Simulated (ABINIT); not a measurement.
# Sr2H6Ru (Fm-3m): changed settings of a GW run in ABINIT

A base run on Sr2H6Ru (Fm-3m), then changed inputs.

Method: LDA and many-body steps on it, plane waves, in ABINIT 10.8.3.

### 1. The structure

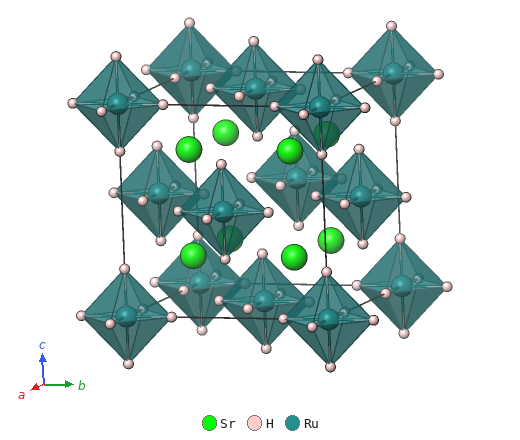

Start, viewed slightly off an axis; strontium green, hydrogen pink, ruthenium teal. This picture shows the conventional cell, with its axes. Some periodic images of atoms are drawn too.

The cell and positions come from the Crystallography Open Database and are kept as given unless a step says otherwise.

### 2. Screening, 2×2×2 mesh, 57 bands, screening to 87.1 eV

This step: ABINIT 10.8.3; RPA screening on LDA, plane waves, norm-conserving pseudopotentials.

The RPA dielectric matrix is built and inverted for each q.

Contents of run.abi:

```
acell 3*1.0 Angstrom
rprim 
  0.000000000000 3.800000000000 3.800000000000
  3.800000000000 0.000000000000 3.800000000000
  3.800000000000 3.800000000000 -0.000000000000
ntypat 3
znucl 38 1 44
natom 9
typat 1 1 2 2 2 2 2 2 3
xred 
  0.250000000000 0.250000000000 0.250000000000
  0.750000000000 0.750000000000 0.750000000000
  0.777000000000 0.223000000000 0.223000000000
  0.223000000000 0.777000000000 0.223000000000
  0.223000000000 0.777000000000 0.777000000000
  0.777000000000 0.223000000000 0.777000000000
  0.223000000000 0.223000000000 0.777000000000
  0.777000000000 0.777000000000 0.223000000000
  0.000000000000 0.000000000000 0.000000000000
pp_dirpath "pseudos"
pseudos "Sr.upf, H.upf, Ru.upf"
ecut 40
ngkpt 2 2 2
nshiftk 1
shiftk 0 0 0
kptopt 1
chksymbreak 0
istwfk *1
occopt 1
irdwfk 1
optdriver 3
nband 57
ecuteps 3.2
inclvkb 2
awtr 1
symchi 1
indata_prefix "in"
outdata_prefix "out"
tmpdata_prefix "tmp"
```

Started as:

```bash
OMP_NUM_THREADS=1 mpirun -n 4 abinit run.abi > log
```

Output:

```text
.Version 10.8.3 of ABINIT. v10.8.2 released Aug 2026.

 Symmetries : space group Fm -3 m (#225); Bravais cF (face-center cubic)
[... echo of the input left out ...]
== DATASET  1 ==================================================================
-   mpi_nproc: 4, omp_nthreads: 1 (-1 if OMP is not activated)

--- !DatasetInfo
iteration_state: {dtset: 1, }
dimensions: {natom: 9, nkpt: 3, mband: 57, nsppol: 1, nspinor: 1, nspden: 1, mpw: 8952, }
cutoff_energies: {ecut:  40.0, pawecutdg:  -1.0, }
electrons: {nelect:   4.20000000E+01, charge:   0.00000000E+00, occopt:   1.00000000E+00, tsmear:   1.00000000E-02, }

 SCREENING: Calculation of the susceptibility and dielectric matrices

 Based on a program developped by R.W. Godby, V. Olevano, G. Onida, and L. Reining.
 Incorporated in ABINIT by V. Olevano, G.-M. Rignanese, and M. Torrent.
.Using double precision arithmetic ; gwpc =  8

[... cell and pseudopotentials left out ...]
--------------------------------------------------------------------------------

 ==== K-mesh for the wavefunctions ====
 Number of points in the irreducible wedge :     3
[... list of points left out ...]
 Together with 48 symmetry operations and time-reversal symmetry
 yields     8 points in the full Brillouin Zone.

 ==== Q-mesh for the screening function ====
 Number of points in the irreducible wedge :     3
[... list of points left out ...]
 Together with 48 symmetry operations and time-reversal symmetry
 yields     8 points in the full Brillouin Zone.

 setmesh: FFT mesh size selected  =    40x   40x   40
          total number of points  =        64000

 vcoul_init : cutoff-mode = AUXILIARY_FUNCTION
 q-points for optical limit:   1
     1)      0.000010    0.000020    0.000030

- screening: taking advantage of time-reversal symmetry
- Maximum band index for partially occupied states nbvw = 21
- Remaining bands to be divided among processors   nbcw = 36
- Number of bands treated by each node ~9

 Number of electrons calculated from density =   42.0000; Expected =   42.0000
 average of density, n =  0.056712
 r_s =    1.6147
 omega_plasma =   22.9716 [eV]

 calculating chi0 at frequencies [eV] :
  1    0.000000E+00    0.000000E+00
  2    0.000000E+00    2.297162E+01

--------------------------------------------------------------------------------
  q-point number  1        q = ( 0.000000, 0.000000, 0.000000) [r.l.u.]
--------------------------------------------------------------------------------
[... chi0 elements left out ...]
 For q-point:  0.000010 0.000020 0.000030
  dielectric constant =   4.5768
  dielectric constant without local fields =   5.5265

  Average fulfillment of the sum rule on Im[epsilon] for q-point    1 :     41.80  [%]
[... wings left out ...]
  q-point number  2        q = ( 0.500000, 0.000000, 0.000000) [r.l.u.]
--------------------------------------------------------------------------------
[... chi0 elements left out ...]
  Average fulfillment of the sum rule on Im[epsilon] for q-point    2 :     53.12  [%]

 [... 1 further q-points ...]
```

It took 16 s on 4 MPI ranks of Arm Neoverse N1, shared host; peak memory 1.2 GiB; 62 s of CPU time.

This step gave:

```
ε∞ with local fields, on this mesh, along the program's q direction : 4.577
the same without local fields                                       : 5.527
plasma frequency                                                    : 22.97 eV
plane waves in the screening matrix                                 : 181
```

Local fields lower ε∞ by 17 %. On a Γ-centred mesh this coarse the value itself is usually too large, while a short band sum pulls it down.

### 3. Base

The self-energy is evaluated for the states that the input lists, and the levels follow from it, in one-shot runs by the linearised quasiparticle equation.

This step: G0W0 on LDA, plane waves, norm-conserving pseudopotentials.

run.abi: that of step 2 with these lines changed.

```diff
@@ -30,8 +30,17 @@
 irdwfk 1
-optdriver 3
+optdriver 4
 nband 57
+gwcalctyp 0
+ecutsigx 40
+symsigma 1
+nkptgw 2
+kptgw 
+  0.0000000000 0.0000000000 0.0000000000
+  0.5000000000 0.5000000000 0.0000000000
+bdgw 
+  19 23
+  20 23
 ecuteps 3.2
-inclvkb 2
-awtr 1
-symchi 1
+irdscr 1
+ppmodel 1
 indata_prefix "in"
```

Output:

```text
.Version 10.8.3 of ABINIT. v10.8.2 released Aug 2026.

 Symmetries : space group Fm -3 m (#225); Bravais cF (face-center cubic)
[... echo of the input left out ...]
== DATASET  1 ==================================================================
-   mpi_nproc: 4, omp_nthreads: 1 (-1 if OMP is not activated)

--- !DatasetInfo
iteration_state: {dtset: 1, }
dimensions: {natom: 9, nkpt: 3, mband: 57, nsppol: 1, nspinor: 1, nspden: 1, mpw: 8952, }
cutoff_energies: {ecut:  40.0, pawecutdg:  -1.0, }
electrons: {nelect:   4.20000000E+01, charge:   0.00000000E+00, occopt:   1.00000000E+00, tsmear:   1.00000000E-02, }

 SIGMA: Calculation of the GW corrections

 Based on a program developped by R.W. Godby, V. Olevano, G. Onida, and L. Reining.
 Incorporated in ABINIT by V. Olevano, G.-M. Rignanese, and M. Torrent.
.Using double precision arithmetic ; gwpc =  8

[... cell and pseudopotentials left out ...]
--------------------------------------------------------------------------------

 ==== K-mesh for the wavefunctions ====
 Number of points in the irreducible wedge :     3
[... list of points left out ...]
 Together with 48 symmetry operations and time-reversal symmetry
 yields     8 points in the full Brillouin Zone.

 ==== Q-mesh for screening function ====
 Number of points in the irreducible wedge :     3
[... list of points left out ...]
 Together with 48 symmetry operations and time-reversal symmetry
 yields     8 points in the full Brillouin Zone.

 vcoul_init : cutoff-mode = AUXILIARY_FUNCTION
 q-points for optical limit:   1
     1)      0.000010    0.000020    0.000030
 setmesh: FFT mesh size selected  =    60x   60x   60
          total number of points  =       216000

 Number of electrons calculated from density =   42.0000; Expected =   42.0000
 average of density, n =  0.056712
 r_s =    1.6147
 omega_plasma =   22.9716 [eV]

 === KS Band Gaps ===
  >>>> For spin  1
   Minimum direct gap =   2.1537 [eV], located at k-point      :   0.5000  0.5000  0.0000
   Fundamental gap    =   2.0934 [eV], Top of valence bands at :   0.0000  0.0000  0.0000
                                       Bottom of conduction at :   0.5000  0.5000  0.0000
 SIGMA fundamental parameters:
 PLASMON POLE MODEL  1
 number of plane-waves for SigmaX                 8873
 number of plane-waves for SigmaC and W            181
 number of plane-waves for wavefunctions          8873
 number of bands                                    57
 number of independent spin polarizations            1
 number of spinorial components                      1
 number of k-points in IBZ                           3
 number of q-points in IBZ                           3
 number of symmetry operations                      48
 number of k-points in BZ                            8
 number of q-points in BZ                            8
 number of frequencies for dSigma/dE                 9
 frequency step for dSigma/dE [eV]                0.25
 number of omega for Sigma on real axis              0
 max omega for Sigma on real axis  [eV]           0.00
 zcut for avoiding poles [eV]                     0.10

 EPSILON^-1 parameters (SCR file):
 dimension of the eps^-1 matrix on file            181
 dimension of the eps^-1 matrix used               181
 number of plane-waves for wavefunctions          8873
 number of bands                                    57
 number of q-points in IBZ                           3
 number of frequencies                               2
 number of real frequencies                          1
 number of imag frequencies                          1

 matrix elements of self-energy operator (all in [eV])

 Perturbative Calculation

--- !SelfEnergy_ee
iteration_state: {dtset: 1, }
kpoint     : [   0.000,    0.000,    0.000, ]
spin       : 1
KS_gap     :    3.716
QP_gap     :    5.277
Delta_QP_KS:    1.561
data: !SigmaeeData |
     Band     E0 <VxcDFT>   SigX SigC(E0)      Z dSigC/dE  Sig(E)    E-E0       E
       19   4.731 -18.587 -21.930   4.109   0.774  -0.291 -17.994   0.593   5.324
       20   4.731 -18.587 -21.930   4.109   0.774  -0.291 -17.994   0.593   5.324
       21   4.731 -18.587 -21.930   4.109   0.774  -0.291 -17.994   0.593   5.324
       22   8.447 -13.841  -8.131  -3.103   0.826  -0.210 -11.687   2.154  10.601
       23   8.447 -13.841  -8.131  -3.103   0.826  -0.210 -11.687   2.154  10.601

--- !SelfEnergy_ee
iteration_state: {dtset: 1, }
kpoint     : [   0.500,    0.500,    0.000, ]
spin       : 1
KS_gap     :    2.154
QP_gap     :    3.295
Delta_QP_KS:    1.141
data: !SigmaeeData |
     Band     E0 <VxcDFT>   SigX SigC(E0)      Z dSigC/dE  Sig(E)    E-E0       E
       20   4.670 -18.457 -21.739   4.083   0.773  -0.294 -17.838   0.618   5.289
       21   4.670 -18.457 -21.739   4.083   0.773  -0.294 -17.838   0.618   5.289
       22   6.824 -13.676  -8.905  -2.640   0.826  -0.211 -11.917   1.760   8.584
       23   8.111 -10.143  -4.778  -3.076   0.844  -0.185  -8.212   1.931  10.042

== END DATASET(S) ==============================================================
================================================================================

 -outvars: echo values of variables after computation  --------
           etotal      0.0000000000E+00
            nband          57
             nkpt           3
          spgroup         225
 [... the other variables as echoed above ...]

 Calculation completed.
```

Elapsed: 8.7 s, on 4 MPI ranks; peak memory 1.1 GiB; 34 s of CPU time.

Numbers from this step:

```
G0W0 gap on the points computed              : 3.26 eV
starting gap on the mesh                     : 2.093 eV
k of the valence top                         : 0, 0, 0
k of the conduction bottom                   : 0.5, 0.5, 0
Z at the valence top                         : 0.774
Z at the conduction bottom                   : 0.826
least direct G0W0 gap on the computed points : 3.295 eV
```

The gap on the mesh goes from 2.09 eV to 3.26 eV, a correction of +1.17 eV.

### 4. Broadening of the poles

run.abi: that of step 3 with these lines changed.

```diff
@@ -45,2 +45,3 @@
 ppmodel 1
+zcut 0.01 eV
 indata_prefix "in"
```

Output:

```text
.Version 10.8.3 of ABINIT. v10.8.2 released Aug 2026.

 Symmetries : space group Fm -3 m (#225); Bravais cF (face-center cubic)
[... echo of the input left out ...]
== DATASET  1 ==================================================================
-   mpi_nproc: 4, omp_nthreads: 1 (-1 if OMP is not activated)

--- !DatasetInfo
iteration_state: {dtset: 1, }
dimensions: {natom: 9, nkpt: 3, mband: 57, nsppol: 1, nspinor: 1, nspden: 1, mpw: 8952, }
cutoff_energies: {ecut:  40.0, pawecutdg:  -1.0, }
electrons: {nelect:   4.20000000E+01, charge:   0.00000000E+00, occopt:   1.00000000E+00, tsmear:   1.00000000E-02, }

 SIGMA: Calculation of the GW corrections

 Based on a program developped by R.W. Godby, V. Olevano, G. Onida, and L. Reining.
 Incorporated in ABINIT by V. Olevano, G.-M. Rignanese, and M. Torrent.
.Using double precision arithmetic ; gwpc =  8

[... cell and pseudopotentials left out ...]
--------------------------------------------------------------------------------

 ==== K-mesh for the wavefunctions ====
 Number of points in the irreducible wedge :     3
[... list of points left out ...]
 Together with 48 symmetry operations and time-reversal symmetry
 yields     8 points in the full Brillouin Zone.

 ==== Q-mesh for screening function ====
 Number of points in the irreducible wedge :     3
[... list of points left out ...]
 Together with 48 symmetry operations and time-reversal symmetry
 yields     8 points in the full Brillouin Zone.

 vcoul_init : cutoff-mode = AUXILIARY_FUNCTION
 q-points for optical limit:   1
     1)      0.000010    0.000020    0.000030
 setmesh: FFT mesh size selected  =    60x   60x   60
          total number of points  =       216000

 Number of electrons calculated from density =   42.0000; Expected =   42.0000
[...]
number of omega for Sigma on real axis              0
 max omega for Sigma on real axis  [eV]           0.00
 zcut for avoiding poles [eV]                     0.01

 EPSILON^-1 parameters (SCR file):
 dimension of the eps^-1 matrix on file            181
 dimension of the eps^-1 matrix used               181
 number of plane-waves for wavefunctions          8873
 number of bands                                    57
 number of q-points in IBZ                           3
 number of frequencies                               2
 number of real frequencies                          1
 number of imag frequencies                          1

 matrix elements of self-energy operator (all in [eV])

 Perturbative Calculation

--- !SelfEnergy_ee
iteration_state: {dtset: 1, }
kpoint     : [   0.000,    0.000,    0.000, ]
spin       : 1
KS_gap     :    3.716
QP_gap     :    5.263
Delta_QP_KS:    1.547
data: !SigmaeeData |
     Band     E0 <VxcDFT>   SigX SigC(E0)      Z dSigC/dE  Sig(E)    E-E0       E
       19   4.731 -18.587 -21.930   4.109   0.774  -0.292 -17.994   0.593   5.324
       20   4.731 -18.587 -21.930   4.109   0.774  -0.292 -17.994   0.593   5.324
       21   4.731 -18.587 -21.930   4.109   0.774  -0.292 -17.994   0.593   5.324
[...]
--- !SelfEnergy_ee
iteration_state: {dtset: 1, }
kpoint     : [   0.500,    0.500,    0.000, ]
spin       : 1
KS_gap     :    2.154
QP_gap     :    3.295
Delta_QP_KS:    1.141
data: !SigmaeeData |
     Band     E0 <VxcDFT>   SigX SigC(E0)      Z dSigC/dE  Sig(E)    E-E0       E
[...]
22   6.824 -13.676  -8.905  -2.640   0.826  -0.211 -11.917   1.760   8.584
       23   8.111 -10.143  -4.778  -3.076   0.844  -0.185  -8.212   1.931  10.042

== END DATASET(S) ==============================================================
================================================================================

 -outvars: echo values of variables after computation  --------
           etotal      0.0000000000E+00
            nband          57
             nkpt           3
          spgroup         225
 [... the other variables as echoed above ...]

 Calculation completed.
```

It took 8.7 s on 4 MPI ranks; peak memory 1.1 GiB.

This step gave:

```
G0W0 gap on the points computed              : 3.26 eV
starting gap on the mesh                     : 2.093 eV
k of the valence top                         : 0, 0, 0
k of the conduction bottom                   : 0.5, 0.5, 0
Z at the valence top                         : 0.774
Z at the conduction bottom                   : 0.826
least direct G0W0 gap on the computed points : 3.295 eV
```

Against G0W0 in ABINIT (2×2×2 mesh, 57 bands, screening to 87.1 eV, Godby-Needs plasmon pole), the gap moves by +0.000 eV.

### 5. Smaller part of the screening matrix

run.abi: that of step 4 with these lines changed.

```diff
@@ -42,6 +42,5 @@
   20 23
-ecuteps 3.2
+ecuteps 0.8
 irdscr 1
 ppmodel 1
-zcut 0.01 eV
 indata_prefix "in"
```

Output:

```text
.Version 10.8.3 of ABINIT. v10.8.2 released Aug 2026.

 Symmetries : space group Fm -3 m (#225); Bravais cF (face-center cubic)
[... echo of the input left out ...]
== DATASET  1 ==================================================================
-   mpi_nproc: 4, omp_nthreads: 1 (-1 if OMP is not activated)

--- !DatasetInfo
iteration_state: {dtset: 1, }
dimensions: {natom: 9, nkpt: 3, mband: 57, nsppol: 1, nspinor: 1, nspden: 1, mpw: 8952, }
cutoff_energies: {ecut:  40.0, pawecutdg:  -1.0, }
electrons: {nelect:   4.20000000E+01, charge:   0.00000000E+00, occopt:   1.00000000E+00, tsmear:   1.00000000E-02, }

 SIGMA: Calculation of the GW corrections

 Based on a program developped by R.W. Godby, V. Olevano, G. Onida, and L. Reining.
 Incorporated in ABINIT by V. Olevano, G.-M. Rignanese, and M. Torrent.
.Using double precision arithmetic ; gwpc =  8

[... cell and pseudopotentials left out ...]
--------------------------------------------------------------------------------

 ==== K-mesh for the wavefunctions ====
 Number of points in the irreducible wedge :     3
[... list of points left out ...]
 Together with 48 symmetry operations and time-reversal symmetry
 yields     8 points in the full Brillouin Zone.

 ==== Q-mesh for screening function ====
 Number of points in the irreducible wedge :     3
[... list of points left out ...]
 Together with 48 symmetry operations and time-reversal symmetry
 yields     8 points in the full Brillouin Zone.

 vcoul_init : cutoff-mode = AUXILIARY_FUNCTION
 q-points for optical limit:   1
     1)      0.000010    0.000020    0.000030
 setmesh: FFT mesh size selected  =    60x   60x   60
          total number of points  =       216000

 Number of electrons calculated from density =   42.0000; Expected =   42.0000
[...]
number of omega for Sigma on real axis              0
 max omega for Sigma on real axis  [eV]           0.00
 zcut for avoiding poles [eV]                     0.10

 EPSILON^-1 parameters (SCR file):
 dimension of the eps^-1 matrix on file            181
 dimension of the eps^-1 matrix used                27
 number of plane-waves for wavefunctions          8873
 number of bands                                    57
 number of q-points in IBZ                           3
 number of frequencies                               2
 number of real frequencies                          1
 number of imag frequencies                          1

 matrix elements of self-energy operator (all in [eV])

 Perturbative Calculation

--- !SelfEnergy_ee
iteration_state: {dtset: 1, }
kpoint     : [   0.000,    0.000,    0.000, ]
spin       : 1
KS_gap     :    3.716
QP_gap     :    5.701
Delta_QP_KS:    1.985
data: !SigmaeeData |
     Band     E0 <VxcDFT>   SigX SigC(E0)      Z dSigC/dE  Sig(E)    E-E0       E
       19   4.731 -18.587 -21.930   3.589   0.803  -0.245 -18.390   0.198   4.928
       20   4.731 -18.587 -21.930   3.589   0.803  -0.245 -18.390   0.198   4.928
       21   4.731 -18.587 -21.930   3.589   0.803  -0.245 -18.390   0.198   4.928
[...]
--- !SelfEnergy_ee
iteration_state: {dtset: 1, }
kpoint     : [   0.500,    0.500,    0.000, ]
spin       : 1
KS_gap     :    2.154
QP_gap     :    3.682
Delta_QP_KS:    1.528
data: !SigmaeeData |
     Band     E0 <VxcDFT>   SigX SigC(E0)      Z dSigC/dE  Sig(E)    E-E0       E
[...]
22   6.824 -13.676  -8.905  -2.683   0.841  -0.188 -11.919   1.757   8.581
       23   8.111 -10.143  -4.778  -3.188   0.847  -0.180  -8.299   1.844   9.955

== END DATASET(S) ==============================================================
================================================================================

 -outvars: echo values of variables after computation  --------
           etotal      0.0000000000E+00
            nband          57
             nkpt           3
          spgroup         225
 [... the other variables as echoed above ...]

 Calculation completed.
```

Run time: 7.2 s. Hardware: 4 MPI ranks; peak memory 1.1 GiB; 28 s of CPU time.

Numbers from this step:

```yaml
g0w0_gap_on_the_points_computed: 3.653 eV
starting_gap_on_the_mesh: 2.093 eV
k_of_the_valence_top: 0, 0, 0
k_of_the_conduction_bottom: 0.5, 0.5, 0
z_at_the_valence_top: 0.803
z_at_the_conduction_bottom: 0.841
least_direct_g0w0_gap_on_the_computed_points: 3.681 eV
```

(Continued in part 2 of 2.)

[Paths, hosts, dates, memory and timing lines, banners, echoed tables and standing remarks are left out of the program output.]

[Logs are printed without paths, hosts, clocks, repeated set-up lines and the standing remarks that a program may print on its own settings, such as how far it seeks lower states.]

[Runs of the session that timed out or met a known fault of the program may be left out.]

[Hosts, paths, dates, database ids (printed as entryN), source tags and the programs' standing remarks are cut or masked in the printed files.]

[G0W0 gaps are taken among the corrected bands and points alone; a level outside them can change the order at an edge.]

[Where the unnamed code stands beside ABINIT at settings called matched, ABINIT's density can come from a denser mesh and the files from another edition; pairs whose starting gaps differed by over 0.03 eV were left out, so agreement reads better than it is.]
